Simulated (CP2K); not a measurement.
# Energy of KBr along an even scaling of the cell

System: KBr (Fm-3m, 2 atoms in the cell).
Method: Kohn-Sham DFT of a periodic cell, PBEsol, GTH-PBE with UZH-TZVP basis, no spin polarisation (CP2K 2026.2).

The 6 runs differ only in the geometry, by an even scaling of the cell at fixed fractional positions. The structure derives from an entry of the Crystallography Open Database.

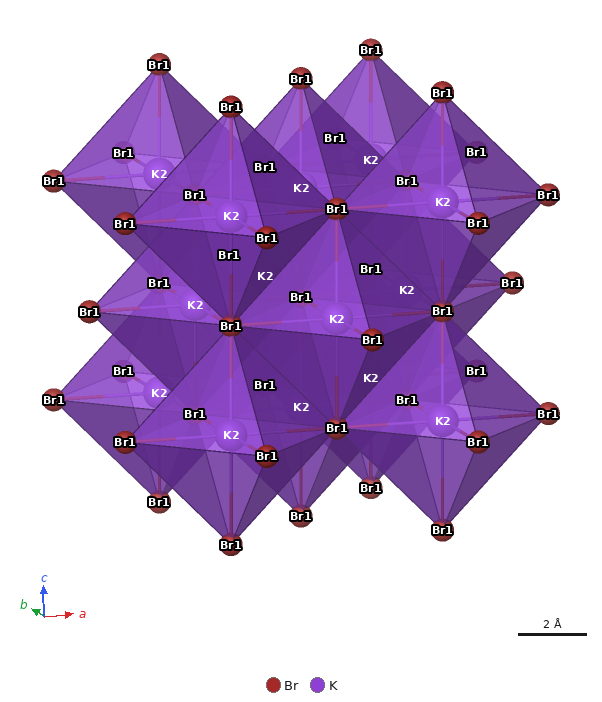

Figure 1. The structure of run 4 (polyhedral view of the cell 4 times as large as that of the calculation, set on its symmetry axes, seen slightly off an axis; polyhedra are completed across the faces of the cell; atoms are numbered from 1 in the order of the input).

### Input of run 4
```
&GLOBAL
  PROJECT kbr_eos
  RUN_TYPE ENERGY_FORCE
  PRINT_LEVEL LOW
&END GLOBAL
&FORCE_EVAL
  METHOD QS
  STRESS_TENSOR ANALYTICAL
  &DFT
    BASIS_SET_FILE_NAME BASIS_MOLOPT_UZH
    POTENTIAL_FILE_NAME POTENTIAL_UZH
    WFN_RESTART_FILE_NAME previous-RESTART.kp
    &MGRID
      CUTOFF 450
      REL_CUTOFF 60
      NGRIDS 4
    &END MGRID
    &QS
      METHOD GPW
      EPS_DEFAULT 1.0E-9
    &END QS
    &KPOINTS
      SCHEME MONKHORST-PACK 7 7 7
      GAMMA_CENTERED T
      SYMMETRY T
      SYMMETRY_BACKEND SPGLIB
    &END KPOINTS
    &SCF
      SCF_GUESS RESTART
      EPS_SCF 1.0E-6
      MAX_SCF 100
      ADDED_MOS 10
      CHOLESKY OFF
      EPS_EIGVAL 1.0E-7
      &DIAGONALIZATION ON
        ALGORITHM STANDARD
      &END DIAGONALIZATION
      &MIXING ON
        METHOD BROYDEN_MIXING
        ALPHA 0.4
        BETA 1.5
        NBUFFER 8
      &END MIXING
      &SMEAR ON
        METHOD FERMI_DIRAC
        ELECTRONIC_TEMPERATURE [K] 116.045
      &END SMEAR
    &END SCF
    &XC
      &XC_FUNCTIONAL
        &GGA_X_PBE_SOL
        &END GGA_X_PBE_SOL
        &GGA_C_PBE_SOL
        &END GGA_C_PBE_SOL
      &END XC_FUNCTIONAL
    &END XC
    &PRINT
      &KPOINTS ON
      &END KPOINTS
      &MULLIKEN ON
      &END MULLIKEN
      &MO ON
        ENERGIES T
        OCCUPATION_NUMBERS T
        &EACH
          QS_SCF 0
        &END EACH
        ADD_LAST NUMERIC
      &END MO
    &END PRINT
  &END DFT
  &SUBSYS
    &CELL
      A 4.6978123105 0.0000000000 0.0000000000
      B 2.3489061553 4.0684248032 0.0000000000
      C 2.3489061553 1.3561416010 3.8357476895
      PERIODIC XYZ
    &END CELL
    &COORD
      SCALED
      Br  0.5000000000 0.5000000000 0.5000000000
      K   0.0000000000 0.0000000000 0.0000000000
    &END COORD
    &KIND Br
      BASIS_SET TZVP-MOLOPT-PBE-GTH-q7
      POTENTIAL GTH-PBE-q7
    &END KIND
    &KIND K
      BASIS_SET TZVP-MOLOPT-PBE-GTH-q9
      POTENTIAL GTH-PBE-q9
    &END KIND
    &PRINT
      &ATOMIC_COORDINATES ON
      &END ATOMIC_COORDINATES
      &CELL ON
      &END CELL
    &END PRINT
  &END SUBSYS
  &PRINT
    &FORCES ON
    &END FORCES
    &STRESS_TENSOR ON
    &END STRESS_TENSOR
  &END PRINT
&END FORCE_EVAL
```

Command:
```bash
OMP_NUM_THREADS=2 cp2k.psmp -i kbr_eos.inp -o kbr_eos.out
```

Lattice vectors (Å) and fractional positions of run 4:
```
   4.697812    0.000000    0.000000
   2.348906    4.068425    0.000000
   2.348906    1.356142    3.835748
Br  0.500000  0.500000  0.500000
K   0.000000  0.000000  0.000000
```

Run 3 differs from it as follows:
```diff
-      A 4.6978123105 0.0000000000 0.0000000000
-      B 2.3489061553 4.0684248032 0.0000000000
-      C 2.3489061553 1.3561416010 3.8357476895
+      A 4.6355823036 0.0000000000 0.0000000000
+      B 2.3177911518 4.0145320363 0.0000000000
+      C 2.3177911518 1.3381773454 3.7849371016
```

### Results, with one run withheld

```tsv
run	volume per atom (Å³)	free energy per atom, from the lowest run given (meV)	pressure (GPa)	gap on the mesh (eV)
1	33.781	2.84	0.83	4.33
2	34.500	0.00	0.44	4.28
3	35.218	?	?	?
4	36.656	0.47	−0.46	4.13
5	37.374	3.09	−0.70	4.09
6	38.093	6.69	−0.90	4.05
```

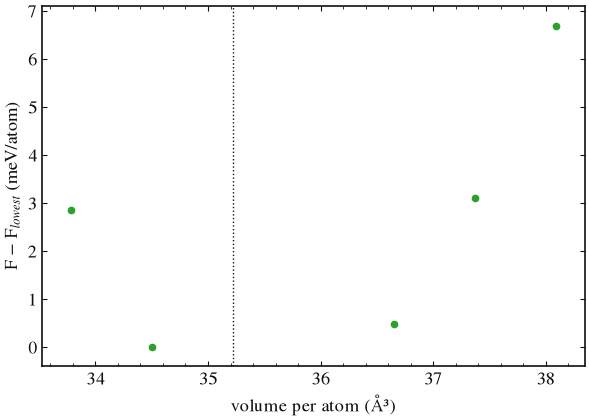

Figure 2. Free energy per atom of the runs given; the dotted line marks run 3.

Estimate the energy of run 3 from the others.

A cubic polynomial in V^(−2/3) (the Birch–Murnaghan form), fitted to the 5 runs given, misses them by at most 0.01 meV per atom. With x = V^(−2/3) − 0.09169 Å⁻², it reads F = −0.90355 − 833.02 x + 4.3234e+05 x² + 2.3121e+06 x³ (meV per atom). At run 3 it gives −1.22 meV per atom, and the run itself gives −1.22. The slope of the fit gives a pressure −dF/dV of 0.11 GPa there, and the run prints 0.11 GPa. The fit has its minimum at 35.462 Å³ per atom, where V d²F/dV² gives 15.1 GPa: the bulk modulus at this level, since symmetry fixes the shape and the positions. The gap on the mesh goes, without turning, from 4.33 eV in run 1 to 4.05 eV in run 6; run 3 has 4.23 eV. These are gaps of this functional on this mesh, which can miss the band edges; they aren't the measured gap.

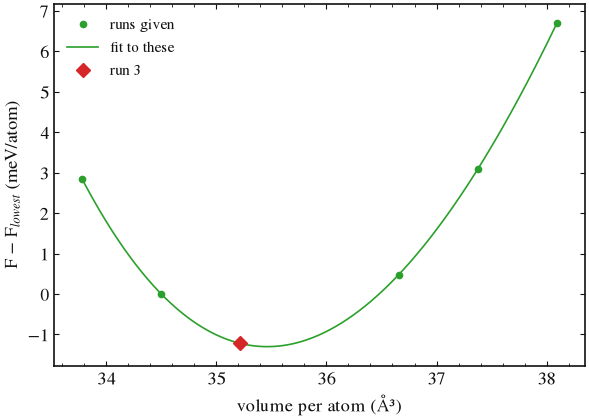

Figure 3. The fit and the withheld run.

### Some lines of the output (run 3)
```
[...]
 MO| Band gap:            0.248498 a.u.          6.761969 eV
 MO| Band gap:            0.249623 a.u.          6.792581 eV
 MO| Band gap:            0.245699 a.u.          6.685814 eV
 MO| Band gap:            0.232156 a.u.          6.317289 eV
 MO| Band gap:            0.238962 a.u.          6.502482 eV
 MO| Band gap:            0.263072 a.u.          7.158562 eV
 MO| Band gap:            0.260726 a.u.          7.094702 eV
 MO| Band gap:            0.244724 a.u.          6.659271 eV
 MO| Band gap:            0.250032 a.u.          6.803722 eV
 MO| Band gap:            0.254493 a.u.          6.925103 eV
 MO| Band gap:            0.277263 a.u.          7.544723 eV
 MO| Band gap:            0.271493 a.u.          7.387692 eV
 MO| Band gap:            0.273435 a.u.          7.440538 eV
 MO| Band gap:            0.220874 a.u.          6.010284 eV
```

Cost: 6 timed runs behind this (PBEsol single point; inputs of 2 atoms) took 13 to 16 s of wall time each (median 15 s), on 2 threads of Intel Xeon 6975P-C (Granite Rapids). The hosts were shared with other jobs.
